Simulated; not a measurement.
## MoS2 (model structure): convergence and level of theory in optics

Aim: to see which settings the spectrum of MoS2 (model structure) depends on, and what each costs. The cell was made here by substitution or stacking, whether or not such a phase is known.

Main program and level: unnamed code; DFT, PBE, plane-wave PAW, default files, scalar-relativistic, independent-particle optical response without local fields.

**1. The structure**

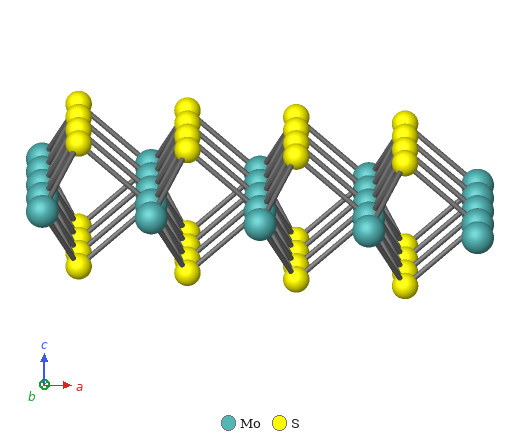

The cell as given, nearly edge on (molybdenum teal, sulfur yellow). 4×4×1 cells are drawn. Bonds to atoms that aren't drawn are left out. Some periodic images of atoms are drawn too.

The cell holds 3 atoms: 1 Mo and 2 S. Cell: a = 3.118 Å, b = 3.118 Å, c = 29.929 Å, α = 90.0°, β = 90.0°, γ = 120.0°. All W replaced by Mo in a single layer of WS2. Vacuum lies along c. The height across the vacuum is the one that the program set for its solve, not the one typed.

**2. Relaxation**

The structure was built or cut out here, so it is relaxed before any spectrum is computed.

This step: DFT, PBE, plane-wave PAW, default files, scalar-relativistic, relaxation.

input.yaml

```yaml
crystal:
  lattice:
    - [3.11845161, 0.0, 0.0]
    - [-1.55922581, 2.70065831, 0.0]
    - [0.0, 0.0, 19.125]
  atoms:
    - { symbol: Mo, position: [0.0, 0.0, 0.5] }
    - { symbol: S, position: [0.33333333, 0.66666667, 0.41988193] }
    - { symbol: S, position: [0.33333333, 0.66666667, 0.58011807] }
  periodic: [true, true, false]
kpoints:
  mp_grid: { grid: [10, 10, 1] }
scf:
  occupations: { method: fermi_dirac, width: 0.05 }
hamiltonian:
  xc: pbe
  pseudopotentials: { kind: paw }
output:
  forces: true
  stress: true
relax:
  f_tol: 0.02
  max_steps: 50
  cell: {}
```

Launch:

```bash
$ dft run input.yaml --threads 4 --pin off --max-ram 8192MiB --backend cpu --events-out ev --progress --plain --runs-dir out
```

Numbers of over 12 decimals in the logs are rounded to 6 here.

Output:

```text
[...]
F+E_penalty+E_count = -6762.81605554 eV   max|allowed force component| = 2.037e-3 eV/Å   (the final SCF, on the basis selected at the relaxed cell)
  cell:  # Å, volume = 262.8787 Å³
    - [3.184682, 2.9480604809676896e-9, 0]
    - [-1.592341, 2.758015, 0]
    - [0, 0, 29.929032]
  atoms:
    - { symbol: Mo, position: [3.7007434429898743e-17, 4.523130833406372e-17, 0.319506] }
    - { symbol: S, position: [0.333333, 0.666667, 0.267297] }
    - { symbol: S, position: [0.333333, 0.666667, 0.371715] }
[key lines of the parts left out:]
SCF converged after 6 iterations
Free energy (F): -6762.816056 eV
Fermi energy:    -5.065411 eV
P = ½ c Tr σ = 0.0036 N/m
```

Elapsed: 8.4 s, on 4 threads of Arm Neoverse V1, shared host; peak memory 0.49 GiB.

With the open boundary the program solves in a cell lengthened to 29.9 Å along the normal; volumes below are of that cell.

Relaxation path:

| step | energy less that of the first step (eV) | largest force component (eV/Å) | volume (Å³) |
| --- | --- | --- | --- |
| 1 | 0.0000 | 1.0742 | 252.06 |
| 2 | -0.0955 | 0.0869 | 262.36 |
| 3 | -0.0957 | 0.0380 | 263.58 |
| 4 | -0.0960 | 0.0021 | 262.88 |
| 5* | -0.0963 | 0.0020 | 262.88 |

Relaxation steps marked * repeat the geometry before them on a plane-wave basis chosen anew for their cell, so energy and pressure can jump there.

Forces are held to the 12 operations that the run works with; a distortion that breaks them can't arise in this run.

| cell as run | before | after | change |
| --- | --- | --- | --- |
| a (Å) | 3.118 | 3.185 | +2.1 % |
| b (Å) | 3.118 | 3.185 | +2.1 % |

The atoms that moved most (Å, along periodic axes as changes of fractional coordinates times the final cell, across vacuum about the mean position):

| atom | dx | dy | dz | length |
| --- | --- | --- | --- | --- |
| S2 | 0.000 | 0.000 | -0.030 | 0.030 |
| S3 | 0.000 | 0.000 | 0.030 | 0.030 |

Final coordinates:

```
Mo S
1.0
     3.18468    0.00000    0.00000
    -1.59234    2.75802    0.00000
     0.00000    0.00000   29.92903
Mo S
1 2
Direct
  0.00000 0.00000 0.31951
  0.33333 0.66667 0.26730
  0.33333 0.66667 0.37171
```

The relaxation ends with a largest force component of 0.0020 eV/Å.

**3. Spectrum**

With the density converged, the vertical transitions are summed over the zone.

This step: DFT, PBE, plane-wave PAW, default files, scalar-relativistic, independent-particle optical response without local fields.

input.yaml

```yaml
crystal:
  lattice:
    - [3.1846816008, 2.9e-09, 0.0]
    - [-1.5923408029, 2.7580151678, 0.0]
    - [0.0, 0.0, 18.13]
  atoms:
    - { symbol: Mo, position: [0.0, 0.0, 0.5] }
    - { symbol: S, position: [0.3333333333, 0.6666666667, 0.4138133709] }
    - { symbol: S, position: [0.3333333333, 0.6666666667, 0.5861866291] }
kpoints:
  mp_grid: { grid: [10, 10, 1] }
scf:
  occupations: { method: fixed }
hamiltonian:
  xc: pbe
  pseudopotentials: { kind: paw }
output:
  optics:
    e_range: [0, 20]
    de: 0.05
    sigma: 0.1
    nscf_kmesh: { grid: [18, 18, 1] }
    bands: { spectra_wanted_up_to: 20 }
```

Output:

```text
[...]
Crystal: 3 atoms, lattice volume = 159.243 Å³
Basis set: ecut = 420 eV, 3121 PW (Γ)
Bands: 17, of which v1, the nominal top of the filled ones, is band 13 counted from 1 (12 counted from 0)
[...]
k-points: 14 of 100 (time reversal used)
[...]
SCF 1 converged in 9 iterations: F = -6762.816222 eV  dr2 = 3.83e-12
[...]
SCF converged after 9 iterations
Free energy (F): -6762.816222 eV
[...]
Fermi energy:    -0.496572 eV
[...]
(head of the table of spectra)
# eps_inf(xx yy zz) = 6.083850 6.083850 3.509790
# eps_inf_bands = all
# eps_inf_summed_bands(xx yy zz) = 6.071557 6.071557 3.498712
# eps_inf_completed(xx yy zz) = 6.083850 6.083850 3.509790
# k_sum = mesh_cells
# eps2_relative_error = 0.0007
# eps_inf_relative_error = 0.0038
# f_sum_n_eff(xx yy zz) = 20.547076 20.547076 20.711416 of n_electrons = 26.000000
# f_sum_n_eff_momentum_only(xx yy zz) = 22.069872 22.069872 22.143360
# n_bands = 67
# n_bands_set_by = photon_energy
# valid_up_to_ev = 27.024759
# evaluated_top_ev = 90.800000
# all_electron_strengths = true
# band_completion = completed
# lanczos_steps = 7
# wanted_up_to_ev = 20.000000
# change_inside_cells = 0.0011 (estimated)
```

Elapsed: 31 s, on 4 threads; peak memory 1 GiB; 2 min of CPU time.

This step gave:

```
static polarisability along x                         : 7.335 Å
onset (0.5 % absorbance, or the direct gap if higher) : 1.675 eV
strongest absorbance peak                             : 2.850 eV
peak absorbance                                       : 29.42 %
least direct gap on the mesh                          : 1.675 eV
bands summed                                          : 67
spectra valid up to                                   : 27.02 eV
program's estimate of the k-sum error in Im epsilon   : 0.07 %
electrons in the f-sum                                : 20.55
```

The absorbance of the free sheet, E ∥ x or y has structure finer than the step of the table below, so its rows give means over 1 eV, whole bins alone (the curve runs from 0 to 20 eV). Peaks (eV: height): 2.9: 29.4, 4.3: 18.8, 6.2: 16.3, 7.7: 9.86, 10.8: 18.6, 12.2: 14.5.

Table of absorbance of the free sheet, E ∥ x or y by photon energy; means over each step:

| photon energy (eV) | absorbance of the free sheet, E ∥ x or y (%) |
| --- | --- |
| 1 | 8.7e-4 |
| 2 | 4.25 |
| 3 | 18.2 |
| 4 | 16.1 |
| 5 | 14.6 |
| 6 | 14.0 |
| 7 | 8.87 |
| 8 | 5.70 |
| 9 | 7.54 |
| 10 | 12.4 |
| 11 | 15.7 |
| 12 | 12.2 |
| 13 | 10.2 |
| 14 | 8.88 |
| 15 | 7.38 |
| 16 | 5.63 |
| 17 | 3.84 |
| 18 | 3.21 |
| 19 | 2.00 |

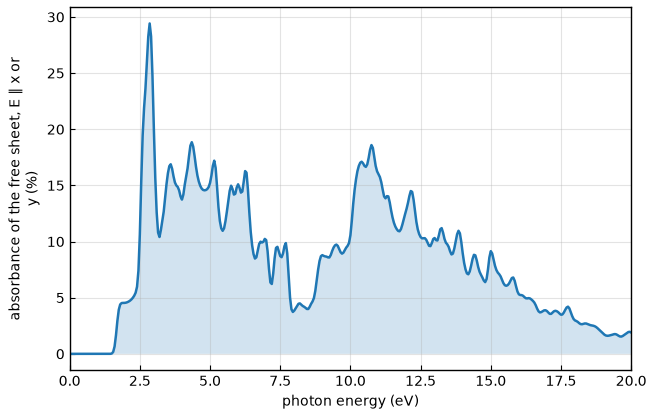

Absorbance of the free sheet, E ∥ x or y, plotted against photon energy.

**4. Functional LDA**

The cell stays as it is, so only the potential changes with the functional.

This step: DFT, LDA, plane-wave PAW, default files, scalar-relativistic, independent-particle optical response without local fields.

input.yaml: that of step 3 with these lines changed.

```diff
@@ -14,3 +14,3 @@
 hamiltonian:
-  xc: pbe
+  xc: lda
   pseudopotentials: { kind: paw }
```

Output:

```text
[...]
Crystal: 3 atoms, lattice volume = 159.243 Å³
Basis set: ecut = 420 eV, 3121 PW (Γ)
Bands: 17, of which v1, the nominal top of the filled ones, is band 13 counted from 1 (12 counted from 0)
[...]
k-points: 14 of 100 (time reversal used)
[...]
SCF 1 converged in 10 iterations: F = -6584.718771 eV  dr2 = 5.46e-12
[...]
SCF converged after 10 iterations
Free energy (F): -6584.718771 eV
[...]
Fermi energy:    -0.734956 eV
[...]
(head of the table of spectra)
# eps_inf(xx yy zz) = 6.174618 6.174618 3.541509
# eps_inf_bands = all
# eps_inf_summed_bands(xx yy zz) = 6.162126 6.162126 3.530176
# eps_inf_completed(xx yy zz) = 6.174618 6.174618 3.541509
# k_sum = mesh_cells
# eps2_relative_error = 0.0007
# eps_inf_relative_error = 0.0038
# f_sum_n_eff(xx yy zz) = 20.506494 20.506494 20.663113 of n_electrons = 26.000000
# f_sum_n_eff_momentum_only(xx yy zz) = 22.156486 22.156486 22.224329
# n_bands = 66
# n_bands_set_by = photon_energy
# valid_up_to_ev = 26.864796
# evaluated_top_ev = 90.000000
# all_electron_strengths = true
# band_completion = completed
# lanczos_steps = 7
# wanted_up_to_ev = 20.000000
# change_inside_cells = 0.0010 (estimated)
```

Elapsed: 29 s, on 4 threads; peak memory 1 GiB; 1.9 min of CPU time.

This step gave:

- static polarisability along x: 7.466 Å
- onset (0.5 % absorbance, or the direct gap if higher): 1.674 eV
- strongest absorbance peak: 2.828 eV
- peak absorbance: 28.37 %
- least direct gap on the mesh: 1.674 eV
- bands summed: 66
- spectra valid up to: 26.86 eV
- electrons in the f-sum: 20.51

The absorbance of the free sheet has structure finer than the step of the table below, so its rows give means over 1 eV, whole bins alone (the curve runs from 0 to 20 eV). Peaks (eV: height): base run 2.9: 29.4, 4.3: 18.8, 6.2: 16.3, 7.7: 9.86, 10.8: 18.6, 12.2: 14.5; functional LDA 2.9: 28.2, 3.5: 17.0, 4.3: 19.1, 6.2: 16.7, 7.7: 9.81, 10.8: 19.1.

The runs together. Table of absorbance of the free sheet by photon energy; means over each step:

| photon energy (eV) | base run (%) | functional LDA (%) |
| --- | --- | --- |
| 1 | 8.7e-4 | 9.2e-4 |
| 2 | 4.25 | 4.33 |
| 3 | 18.2 | 19.1 |
| 4 | 16.1 | 16.1 |
| 5 | 14.6 | 14.5 |
| 6 | 14.0 | 14.1 |
| 7 | 8.87 | 8.99 |
| 8 | 5.70 | 5.71 |
| 9 | 7.54 | 8.31 |
| 10 | 12.4 | 13.0 |
| 11 | 15.7 | 15.1 |
| 12 | 12.2 | 11.5 |
| 13 | 10.2 | 10.0 |
| 14 | 8.88 | 8.54 |
| 15 | 7.38 | 7.19 |
| 16 | 5.63 | 5.52 |
| 17 | 3.84 | 3.65 |
| 18 | 3.21 | 3.10 |
| 19 | 2.00 | 1.93 |

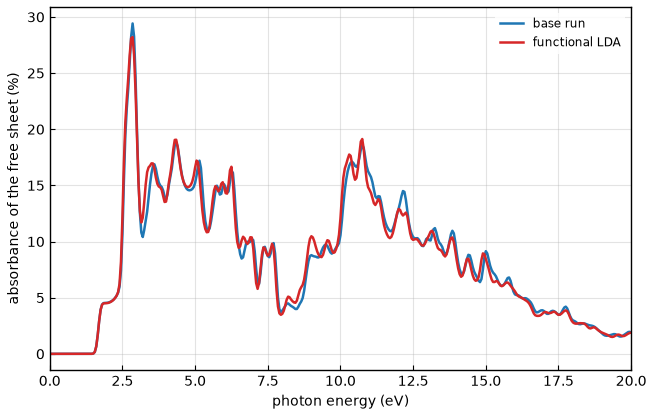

Absorbance of the free sheet, plotted against photon energy.

The static polarisability goes from 7.33 to 7.47 Å, the least direct gap hardly moves (1.675 to 1.674 eV), the onset hardly moves (1.675 to 1.674 eV) and the strongest peak goes from 2.85 to 2.83 eV, at about the same cost.

**5. Coarser mesh, 9×9×1**

The spectrum is a sum over the zone, so the mesh is the first thing to converge.

This step: DFT, PBE, plane-wave PAW, default files, scalar-relativistic, independent-particle optical response without local fields.

input.yaml: that of step 4 with these lines changed.

```diff
@@ -14,3 +14,3 @@
 hamiltonian:
-  xc: lda
+  xc: pbe
   pseudopotentials: { kind: paw }
@@ -21,3 +21,3 @@
     sigma: 0.1
-    nscf_kmesh: { grid: [18, 18, 1] }
+    nscf_kmesh: { grid: [9, 9, 1] }
     bands: { spectra_wanted_up_to: 20 }
```

Output:

```text
[...]
Crystal: 3 atoms, lattice volume = 159.243 Å³
Basis set: ecut = 420 eV, 3121 PW (Γ)
Bands: 17, of which v1, the nominal top of the filled ones, is band 13 counted from 1 (12 counted from 0)
[...]
k-points: 14 of 100 (time reversal used)
[...]
SCF 1 converged in 9 iterations: F = -6762.816222 eV  dr2 = 3.83e-12
[...]
SCF converged after 9 iterations
Free energy (F): -6762.816222 eV
[...]
Fermi energy:    -0.496572 eV
[...]
(head of the table of spectra)
# eps_inf(xx yy zz) = 6.084008 6.084008 3.509864
# eps_inf_bands = all
# eps_inf_summed_bands(xx yy zz) = 6.071674 6.071674 3.498771
# eps_inf_completed(xx yy zz) = 6.084008 6.084008 3.509864
# k_sum = mesh_cells
# eps2_relative_error = 0.0008
# eps_inf_relative_error = 0.0038
# f_sum_n_eff(xx yy zz) = 20.548362 20.548362 20.713318 of n_electrons = 26.000000
# f_sum_n_eff_momentum_only(xx yy zz) = 22.071331 22.071331 22.146102
# n_bands = 67
# n_bands_set_by = photon_energy
# valid_up_to_ev = 27.024175
# evaluated_top_ev = 90.850000
# all_electron_strengths = true
# band_completion = completed
# lanczos_steps = 7
# wanted_up_to_ev = 20.000000
# change_inside_cells = 0.0022 (estimated)
```

The job ended after 14 s (4 threads; peak memory 0.81 GiB; 55 s of CPU time).

Read-outs, printed or worked out from the files:

```
static polarisability along x                         : 7.335 Å
onset (0.5 % absorbance, or the direct gap if higher) : 1.675 eV
strongest absorbance peak                             : 2.850 eV
peak absorbance                                       : 29.42 %
least direct gap on the mesh                          : 1.675 eV
bands summed                                          : 67
spectra valid up to                                   : 27.02 eV
program's estimate of the k-sum error in Im epsilon   : 0.08 %
electrons in the f-sum                                : 20.55
```

The absorbance of the free sheet has structure finer than the step of the table below, so its rows give means over 1 eV, whole bins alone (the curve runs from 0 to 20 eV). Peaks (eV: height): base run 2.9: 29.4, 4.3: 18.8, 6.2: 16.3, 7.7: 9.86, 10.8: 18.6, 12.2: 14.5; coarser mesh, 9×9×1 2.9: 29.4, 4.3: 18.8, 6.2: 16.3, 7.7: 9.86, 10.8: 18.6, 12.2: 14.5.

The runs together. Table of absorbance of the free sheet by photon energy; means over each step:

| photon energy (eV) | base run (%) | coarser mesh, 9×9×1 (%) |
| --- | --- | --- |
| 1 | 8.7e-4 | 8.7e-4 |
| 2 | 4.25 | 4.25 |
| 3 | 18.2 | 18.2 |
| 4 | 16.1 | 16.1 |
| 5 | 14.6 | 14.6 |
| 6 | 14.0 | 14.0 |
| 7 | 8.87 | 8.87 |
| 8 | 5.70 | 5.70 |
| 9 | 7.54 | 7.54 |
| 10 | 12.4 | 12.4 |
| 11 | 15.7 | 15.7 |
| 12 | 12.2 | 12.2 |
| 13 | 10.2 | 10.2 |
| 14 | 8.88 | 8.88 |
| 15 | 7.38 | 7.38 |
| 16 | 5.63 | 5.63 |
| 17 | 3.84 | 3.84 |
| 18 | 3.21 | 3.21 |
| 19 | 2.00 | 2.00 |

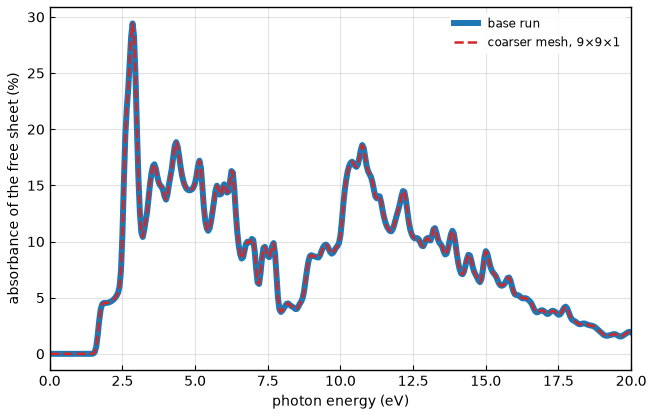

Absorbance of the free sheet against photon energy.

The static polarisability stays at 7.33 Å, the least direct gap stays at 1.68 eV, the onset stays at 1.68 eV and the strongest peak stays at 2.85 eV, in 47 % of the base run's time.

**6. The ladder**

Times are for 4 threads of Arm Neoverse V1, shared host. Results by setting:

| no. | run | static polarisability along x (Å) | strongest absorbance peak (eV) | onset (0.5 % absorbance, or the direct gap if higher) (eV) | time | memory (GiB) |
| --- | --- | --- | --- | --- | --- | --- |
| 1 | spectrum | 7.335 | 2.850 | 1.675 | 31 s | 1.0 |
| 2 | functional LDA | 7.466 | 2.828 | 1.674 | 29 s | 1.00 |
| 3 | coarser mesh, 9×9×1 | 7.335 | 2.850 | 1.675 | 14 s | 0.81 |

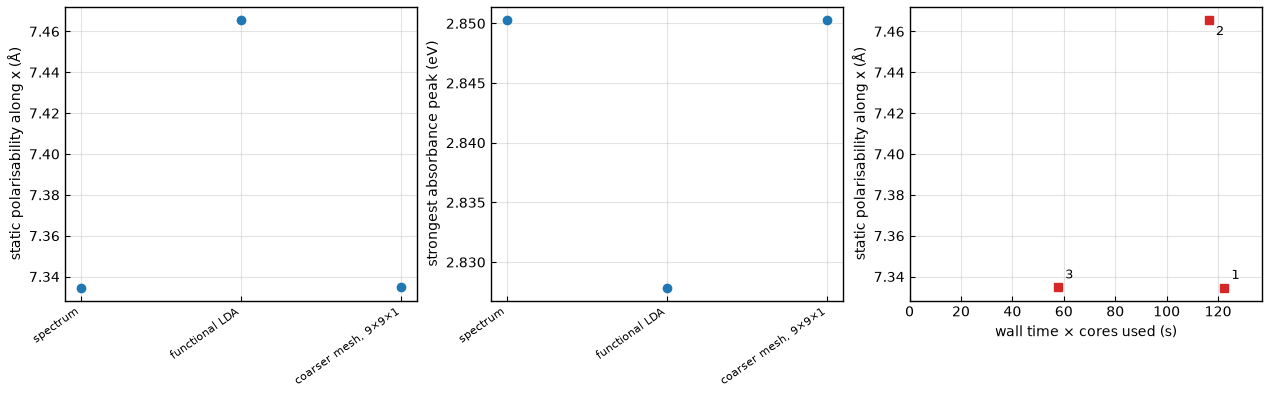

The series as plots; the last panel sets the first result against cost, with the runs numbered as in the table.

**7. Summary of results**

| Property | Result |
| --- | --- |
| static polarisability along x | 7.33 Å |
| onset (0.5 % absorbance, or the direct gap if higher) | 1.68 eV |
| strongest absorbance peak | 2.85 eV |
| peak absorbance | 29.4 % |

What this shows: The static polarisability moves most in “functional LDA” (+2 %). It changes by under 1 % in “coarser mesh, 9×9×1”. Lines 0.1 eV wide carry a tail of absorption under the direct gap, past the threshold already at 1.58 eV. Across the runs of step 6 the static polarisability along x runs from 7.335 Å (spectrum) to 7.466 Å (functional LDA), while the wall time spans a factor of 2.1. Excitons and phonon-assisted transitions are missing, and so are local fields; PBE gaps are as a rule too small, which pulls the onset down and the polarisability up. In the base run ε includes the program's bounded estimate of what the bands above those summed add. In the base run the cell is 18.1 Å high, and the in-plane polarisability is (ε − 1) times that height over 4π; a run in another cell uses its own height.

[Logs are printed without paths, hosts, clocks, repeated set-up lines and the standing remarks that a program may print on its own settings, such as how far it seeks lower states.]

[Hosts, paths, dates, database ids (printed as entryN), source tags and the programs' standing remarks are cut or masked in the printed files.]
